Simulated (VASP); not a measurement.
## BaTiO3: Born-charge calculation (part 1 of 2)

BaTiO3 (5 atoms in the cell), computed with Kohn-Sham DFT of a periodic cell, LDA, VASP PAW LDA potentials, recommended, no spin polarisation (VASP 6.6.1).

The structure derives from a Materials Project entry.

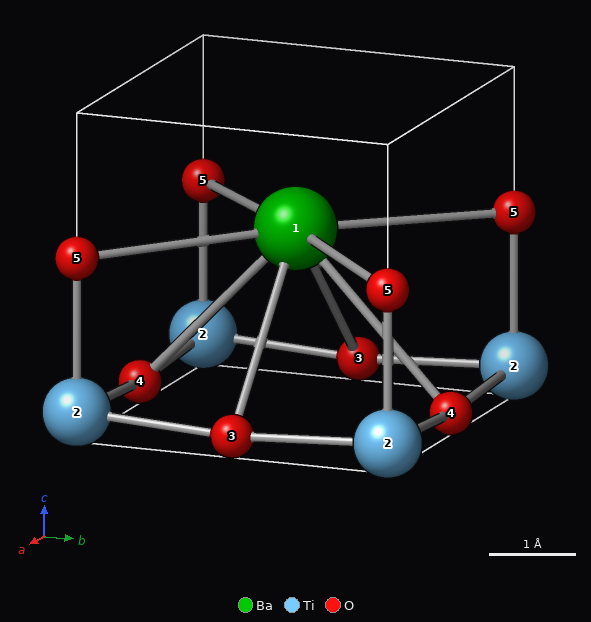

The structure (ball-and-stick view of the cell of the calculation, seen slightly off an axis; atoms are numbered from 1 in the order of the input).

### Key numbers

```csv
quantity,value
outcome,converged
space group (tolerance 0.01 Å),P4mm (99)
electrons treated,40
Fermi energy of the self-consistent step,3.979 eV
gap on the k-point mesh,1.76 eV
"ε∞ (xx, yy, zz)","6.56, 6.56, 6.04"
hardware,"1 thread of Intel Xeon (Granite Rapids), 360 GiB of memory available, shared host"
wall time,18 min
peak memory,0.52 GiB
```

### INCAR
```
ALGO     = Normal         # electronic algorithm
EDIFF    = 1E-8           # SCF threshold, eV
ENCUT    = 350            # plane-wave cutoff, eV
IBRION   = 8              # ionic algorithm
ISIF     = 2              # what is computed and relaxed
ISMEAR   = 0              # smearing method
LASPH    = True           # aspherical terms in the spheres
LCHARG   = False          # write CHGCAR
LEPSILON = True           # dielectric tensor by DFPT
LREAL    = False          # projectors in reciprocal space
LWAVE    = False          # write WAVECAR
NELM     = 80             # most SCF steps
NSW      = 1              # ionic steps
PREC     = Accurate       # precision mode
SIGMA    = 0.02           # smearing width, eV
```

### KPOINTS
```
k-points
0
Gamma
  8 8 8
```

### POSCAR
```
BaTiO3
1.0
    3.9410900000      0.0000000000      0.0000000000
    0.0000000000      3.9410900000      0.0000000000
    0.0000000000      0.0000000000      3.9903700000
Ba Ti O
1 1 3
Direct
    0.5000000000      0.5000000000      0.5787900000
    0.0000000000      0.0000000000      0.0915800000
    0.0000000000      0.5000000000      0.0657000000
    0.5000000000      0.0000000000      0.0657000000
    0.0000000000      0.0000000000      0.5582300000
```

Launched with:
```bash
cat potpaw_LDA.64/Ba_sv/POTCAR potpaw_LDA.64/Ti_sv/POTCAR potpaw_LDA.64/O/POTCAR > POTCAR
mpirun -np 1 vasp_std > vasp.out
```

### OSZICAR
```
N       E                     dE             d eps       ncg     rms          rms(c)
DAV:   1     0.354273512077E+03    0.35427E+03   -0.16238E+04  3600   0.134E+03
DAV:   2    -0.233144835690E+02   -0.37759E+03   -0.36967E+03  4696   0.413E+02
DAV:   3    -0.534741318626E+02   -0.30160E+02   -0.30134E+02  5408   0.120E+02
DAV:   4    -0.543368256847E+02   -0.86269E+00   -0.86241E+00  5088   0.181E+01
DAV:   5    -0.543517695262E+02   -0.14944E-01   -0.14943E-01  5032   0.217E+00    0.232E+01
DAV:   6    -0.445069926955E+02    0.98448E+01   -0.65214E+01  5440   0.758E+01    0.996E+00
DAV:   7    -0.444789463367E+02    0.28046E-01   -0.99447E+00  4568   0.231E+01    0.666E+00
DAV:   8    -0.443315177749E+02    0.14743E+00   -0.13718E+00  4760   0.115E+01    0.223E+00
DAV:   9    -0.443149394657E+02    0.16578E-01   -0.21690E-01  4520   0.384E+00    0.904E-01
DAV:  10    -0.443107301144E+02    0.42094E-02   -0.96878E-02  4728   0.225E+00    0.664E-01
[... 470 further cycles ...]
RMM:  13    -0.368619005260E+00    0.46815E-07   -0.59017E-06  8770   0.869E-04    0.130E-04
RMM:  14    -0.368618918215E+00    0.87045E-07   -0.31261E-06  8788   0.477E-04    0.116E-04
RMM:  15    -0.368618707836E+00    0.21038E-06   -0.21561E-06  7982   0.341E-04    0.359E-05
RMM:  16    -0.368618692442E+00    0.15394E-07   -0.13839E-06  8859   0.219E-04    0.266E-05
RMM:  17    -0.368618707919E+00   -0.15477E-07   -0.67507E-07  8801   0.159E-04    0.189E-05
RMM:  18    -0.368618680830E+00    0.27088E-07   -0.30990E-07  8214   0.133E-04    0.947E-06
RMM:  19    -0.368618684988E+00   -0.41580E-08   -0.27479E-07  8797   0.114E-04    0.619E-06
RMM:  20    -0.368618674105E+00    0.10883E-07    0.19291E-08  8105   0.104E-04    0.290E-06
RMM:  21    -0.368618664636E+00    0.94691E-08   -0.13403E-07  8172   0.980E-05    0.507E-07
RMM:  22    -0.368618666413E+00   -0.17770E-08    0.23243E-08  7491   0.936E-05    0.338E-07
 Linear response finished
```

### Parts of OUTCAR
```
EDIFF = 1E-8
   ENCUT = 350
   IBRION = 8
   ISIF = 2
   ISMEAR = 0
   LASPH = True
   LEPSILON = True
   LREAL = False
   NELM = 80
   NSW = 1
   PREC = Accurate

 ion  position               nearest neighbor table
   1  0.500  0.500  0.579-   3 2.77   4 2.77   4 2.77   3 2.77   5 2.79   5 2.79   5 2.79   5 2.79
                             3 2.84   4 2.84   3 2.84   4 2.84   2 3.40   2 3.40   2 3.40   2 3.40
   2  0.000  0.000  0.092-   5 1.86   4 1.97   3 1.97   3 1.97   4 1.97   5 2.13   1 3.40   1 3.40
                             1 3.40   1 3.40   1 3.46   1 3.46   1 3.46   1 3.46
   3  0.000  0.500  0.066-   2 1.97   2 1.97   1 2.77   1 2.77   1 2.84   1 2.84
   4  0.500  0.000  0.066-   2 1.97   2 1.97   1 2.77   1 2.77   1 2.84   1 2.84
   5  0.000  0.000  0.558-   2 1.86   2 2.13   1 2.79   1 2.79   1 2.79   1 2.79

  LATTYP: Found a simple tetragonal cell.
 ALAT       =     3.9410900000
 C/A-ratio  =     1.0125041549

  Lattice vectors:

 A1 = (   3.9410900000,   0.0000000000,   0.0000000000)
 A2 = (   0.0000000000,   3.9410900000,   0.0000000000)
 A3 = (   0.0000000000,   0.0000000000,   3.9903700000)

Analysis of symmetry for initial positions (statically):
=====================================================================
 Subroutine PRICEL returns:
 Original cell was already a primitive cell.

 Routine SETGRP: Setting up the symmetry group for a
 simple tetragonal supercell.

 Subroutine GETGRP returns: Found  8 space group operations
 (whereof  8 operations were pure point group operations)
 out of a pool of 16 trial point group operations.

The static configuration has the point symmetry C_4v.

Analysis of symmetry for dynamics (positions and initial velocities):
=====================================================================
 Subroutine PRICEL returns:
 Original cell was already a primitive cell.

 Routine SETGRP: Setting up the symmetry group for a
 simple tetragonal supercell.

 Subroutine GETGRP returns: Found  8 space group operations
 (whereof  8 operations were pure point group operations)
 out of a pool of 16 trial point group operations.

The dynamic configuration has the point symmetry C_4v.

 Subroutine INISYM returns: Found  8 space group operations
 (whereof  8 operations are pure point group operations),
 and found     1 'primitive' translations

----------------------------------------------------------------------------------------

                                     Primitive cell

  volume of cell :      61.9792

  direct lattice vectors                    reciprocal lattice vectors
     3.941090000  0.000000000  0.000000000     0.253736910  0.000000000  0.000000000
     0.000000000  3.941090000  0.000000000     0.000000000  0.253736910  0.000000000
     0.000000000  0.000000000  3.990370000     0.000000000  0.000000000  0.250603328

  length of vectors
     3.941090000  3.941090000  3.990370000     0.253736910  0.253736910  0.250603328

  position of ions in fractional coordinates (direct lattice)
     0.500000000  0.500000000  0.578790000
     0.000000000  0.000000000  0.091580000
     0.000000000  0.500000000  0.065700000
     0.500000000  0.000000000  0.065700000
     0.000000000  0.000000000  0.558230000

  ion indices of the primitive-cell ions
   primitive index   ion index
                 1           1
                 2           2
                 3           3
                 4           4
                 5           5

----------------------------------------------------------------------------------------

 KPOINTS: k-points

Automatic generation of k-mesh.
 Grid dimensions read from file:
 generate k-points for:    8    8    8

 Generating k-lattice:

  Cartesian coordinates                     Fractional coordinates (reciprocal lattice)
     0.031717114  0.000000000  0.000000000     0.125000000  0.000000000  0.000000000
     0.000000000  0.031717114  0.000000000     0.000000000  0.125000000  0.000000000
     0.000000000  0.000000000  0.031325416     0.000000000  0.000000000  0.125000000

  Length of vectors
     0.031717114  0.031717114  0.031325416

  Shift w.r.t. Gamma in fractional coordinates (k-lattice)
     0.000000000  0.000000000  0.000000000

 Subroutine IBZKPT returns following result:
 ===========================================

 Found     75 irreducible k-points:

 Following reciprocal coordinates:
            Coordinates               Weight
  0.000000  0.000000  0.000000      1.000000
  0.125000  0.000000  0.000000      4.000000
  0.250000  0.000000  0.000000      4.000000
  0.375000  0.000000  0.000000      4.000000
  0.500000  0.000000  0.000000      2.000000
  0.125000  0.125000  0.000000      4.000000
  0.250000  0.125000  0.000000      8.000000
  0.375000  0.125000  0.000000      8.000000
  0.500000  0.125000  0.000000      4.000000
  0.250000  0.250000  0.000000      4.000000
  0.375000  0.250000  0.000000      8.000000
  0.500000  0.250000  0.000000      4.000000
  0.375000  0.375000  0.000000      4.000000
  0.500000  0.375000  0.000000      4.000000
  0.500000  0.500000  0.000000      1.000000
  0.000000  0.000000  0.125000      2.000000
  0.125000  0.000000  0.125000      8.000000
  0.250000  0.000000  0.125000      8.000000
  0.375000  0.000000  0.125000      8.000000
  0.500000  0.000000  0.125000      4.000000
  0.125000  0.125000  0.125000      8.000000
  0.250000  0.125000  0.125000     16.000000
  0.375000  0.125000  0.125000     16.000000
  0.500000  0.125000  0.125000      8.000000
 [... further k-points ...]
   k-points           NKPTS =     75   k-points in BZ     NKDIM =     75   number of bands    NBANDS=     24
   number of dos      NEDOS =    301   number of ions     NIONS =      5
   total plane-waves  NPLWV =  13824
   dimension x,y,z NGX =    24 NGY =   24 NGZ =   24
   dimension x,y,z NGXF=    48 NGYF=   48 NGZF=   48
   ions per type =               1   1   3
   NGX,Y,Z   is equivalent  to a cutoff of  10.12, 10.12, 10.00 a.u.
   NGXF,Y,Z  is equivalent  to a cutoff of  20.25, 20.25, 20.00 a.u.
 SYSTEM =  unknown system
   PREC   = accura    normal or accurate (medium, high low for compatibility)
   ISTART =      0    job   : 0-new  1-cont  2-samecut
   ICHARG =      2    charge: 1-file 2-atom 10-const
   ISPIN  =      1    spin polarized calculation?
   LNONCOLLINEAR =      F non collinear calculations
   LSORBIT =      F    spin-orbit coupling
   LASPH  =      T    aspherical Exc in radial PAW
   ENCUT  =  350.0 eV  25.72 Ry    5.07 a.u.   6.01  6.01  6.09*2*pi/ulx,y,z
   NELM   =     80;   NELMIN=  2; NELMDL= -5     # of ELM steps
   EDIFF  = 0.1E-07   stopping-criterion for ELM
   LREAL  =      F    real-space projection
   EDIFFG = 0.1E-06   stopping-criterion for IOM
   NSW    =      1    number of steps for IOM
   IBRION =      8    ionic relax: 0-MD 1-quasi-New 2-CG
   NFREE  =      0    steps in history (QN), initial steepest desc. (CG)
   ISIF   =      2    stress and relaxation
   ISYM   =      2    0-nonsym 1-usesym 2-fastsym
   POTIM  = 0.5000    time-step for ionic-motion
   TEBEG  =    0.0;   TEEND  =   0.0 temperature during run
   PSTRESS=    0.0 pullay stress
   NELECT =      40.0000    total number of electrons
   NUPDOWN=      -1.0000    fix difference up-down
   EMIN   =  10.00;   EMAX   =-10.00  energy-range for DOS
   EFERMI =   0.00;   METHOD = LEGACY
   ISMEAR =     0;   SIGMA  =   0.02  broadening in eV -4-tet -1-fermi 0-gaus
   EFERMI_NEDOS =   21; number of points for ismear=-14 and -15
   IALGO  =     38    algorithm
   IMIX   =      4    mixing-type and parameters
     AMIX     =   0.40;   BMIX     =  1.00
     AMIX_MAG =   1.60;   BMIX_MAG =  1.00
  volume/ion in A,a.u.               =      12.40        83.65
  Fermi-wavevector in a.u.,A,eV,Ry     =   1.414749  2.673489 27.232279  2.001516
  Thomas-Fermi vector in A             =   2.536259
   LORBIT       =      0    0 simple, 1 ext, 2 COOP (PROOUT), +10 PAW based schemes
   GGA     = CA    functional components
   LHFCALC =     F    Hartree Fock is set to
   AEXX    =    0.0000 exact exchange contribution
   IVDW    =     0    specifies the selected vdW correction
   LEPSILON=     T    determine dielectric tensor
   LRPA    =     F    only Hartree local field effects (RPA)
 non-spin polarized calculation
 Gauss-broadening in eV      SIGMA  =   0.02
  energy-cutoff  :      350.00
  volume of cell :       61.98
 maximum number of plane-waves:       936
   NGX = 13   NGY = 13   NGZ = 13

--------------------------------------- Ionic step        1  -------------------------------------------

 number of electron      39.9999933 magnetization

 E-fermi :   3.9795     XC(G=0): -11.9065     alpha+bet :-14.8550

 val. band max:        3.8384256846   @ k =   0.5000   0.5000   0.5000
 cond. band min:       5.5937634260   @ k =   0.0000   0.0000   0.0000
 fundamental gap:      1.7553377414
 Fermi energy:         3.9794505847

 k-point     1 :       0.0000    0.0000    0.0000
  band No.  band energies     occupation
      1     -51.8501      2.00000
      2     -28.5472      2.00000
      3     -28.5060      2.00000
      4     -28.5060      2.00000
      5     -20.8070      2.00000
      6     -12.8994      2.00000
      7     -12.2375      2.00000
      8     -12.1947      2.00000
      9      -6.0539      2.00000
     10      -6.0263      2.00000
     11      -6.0263      2.00000
     12       1.4715      2.00000
     13       1.5009      2.00000
     14       1.5009      2.00000
     15       2.4860      2.00000
     16       2.4860      2.00000
     17       2.5776      2.00000
     18       3.4872      2.00000
     19       3.5095      2.00000
     20       3.5095      2.00000
     21       5.5938      0.00000
     22       5.8367      0.00000
     23       5.8367      0.00000
     24       8.1149      0.00000

 k-point     2 :       0.1250    0.0000    0.0000
  band No.  band energies     occupation
      1     -51.8497      2.00000
      2     -28.5467      2.00000
      3     -28.5159      2.00000
      4     -28.5056      2.00000
      5     -20.7851      2.00000
      6     -12.9126      2.00000
      7     -12.2287      2.00000
      8     -12.1808      2.00000
      9      -6.0259      2.00000
     10      -5.9972      2.00000
     11      -5.9502      2.00000
     12       1.2136      2.00000
     13       1.4233      2.00000
     14       1.4514      2.00000
     15       2.2409      2.00000
     16       2.3182      2.00000
     17       2.4731      2.00000
     18       3.1406      2.00000
     19       3.3687      2.00000
     20       3.4724      2.00000
     21       5.8453      0.00000
     22       5.9581      0.00000
     23       6.0549      0.00000
     24       8.1585      0.00000

 k-point     3 :       0.2500    0.0000    0.0000
  band No.  band energies     occupation
      1     -51.8491      2.00000
      2     -28.5458      2.00000
      3     -28.5398      2.00000
      4     -28.5045      2.00000
      5     -20.7315      2.00000
      6     -13.0116      2.00000
      7     -12.2063      2.00000
      8     -12.0771      2.00000
      9      -5.9559      2.00000
     10      -5.9248      2.00000
     11      -5.7696      2.00000
     12       0.5467      2.00000
     13       1.2405      2.00000
     14       1.2639      2.00000
     15       1.8759      2.00000
     16       2.0453      2.00000
     17       2.1691      2.00000
     18       2.5371      2.00000
     19       3.1124      2.00000
     20       3.2208      2.00000
     21       5.9056      0.00000
     22       6.6543      0.00000
     23       6.6652      0.00000
     24       8.1606      0.00000

 k-point     4 :       0.3750    0.0000    0.0000
  band No.  band energies     occupation
      1     -51.8485      2.00000
      2     -28.5636      2.00000
      3     -28.5446      2.00000
      4     -28.5035      2.00000
      5     -20.6767      2.00000
      6     -13.1573      2.00000
      7     -12.1875      2.00000
      8     -11.9035      2.00000
      9      -5.8825      2.00000
     10      -5.8489      2.00000
     11      -5.5909      2.00000
     12      -0.0781      2.00000
     13       0.9970      2.00000
     14       1.0032      2.00000
     15       1.5998      2.00000
     16       1.8719      2.00000
     17       1.9142      2.00000
     18       2.1163      2.00000
     19       2.8965      2.00000
     20       3.0155      2.00000
     21       5.9637      0.00000
     22       7.2622      0.00000
     23       7.2812      0.00000
     24       8.1531      0.00000

 k-point     5 :       0.5000    0.0000    0.0000
  band No.  band energies     occupation
      1     -51.8482      2.00000
      2     -28.5735      2.00000
      3     -28.5442      2.00000
      4     -28.5031      2.00000
      5     -20.6535      2.00000
      6     -13.2231      2.00000
      7     -12.1790      2.00000
      8     -11.8200      2.00000
      9      -5.8509      2.00000
     10      -5.8164      2.00000
     11      -5.5178      2.00000
     12      -0.3309      2.00000
     13       0.8871      2.00000
     14       0.8941      2.00000
     15       1.4777      2.00000
     16       1.7288      2.00000
     17       1.8808      2.00000
     18       2.0209      2.00000
     19       2.8192      2.00000
     20       2.9336      2.00000
     21       5.9892      0.00000
     22       7.5035      0.00000
     23       7.5426      0.00000
     24       8.1430      0.00000

 [... the levels of 18 k-points are left out ...]

 k-point    24 :       0.5000    0.1250    0.1250
  band No.  band energies     occupation
      1     -51.8480      2.00000
      2     -28.5722      2.00000
      3     -28.5523      2.00000
      4     -28.5125      2.00000
      5     -20.6281      2.00000
      6     -13.0624      2.00000
      7     -12.1504      2.00000
      8     -11.8934      2.00000
      9      -6.0109      2.00000
     10      -5.7143      2.00000
     11      -5.7037      2.00000
     12      -0.3919      2.00000
     13       0.6865      2.00000
     14       0.8201      2.00000
     15       0.9220      2.00000
     16       1.3288      2.00000
     17       2.2377      2.00000
     18       2.4844      2.00000
     19       2.6697      2.00000
     20       2.7686      2.00000
     21       6.4047      0.00000
     22       7.5320      0.00000
     23       7.5652      0.00000
     24       8.7717      0.00000

 [... further k-points ...]

  FORCE on cell =-STRESS in cart. coord.  units (eV):
  Direction    XX          YY          ZZ          XY          YZ          ZX
  --------------------------------------------------------------------------------------
  -------------------------------------------------------------------------------------
  Total       -5.4921363     -5.4921363     -5.4323462      0.0000000     -0.0000000      0.0000000
  in kB     -141.9730841   -141.9730841   -140.4274951      0.0000000     -0.0000000      0.0000000
  external PRESSURE =    -141.4578878 kB  Pullay stress =       0.0000000 kB

 VOLUME and BASIS-vectors are now :
```
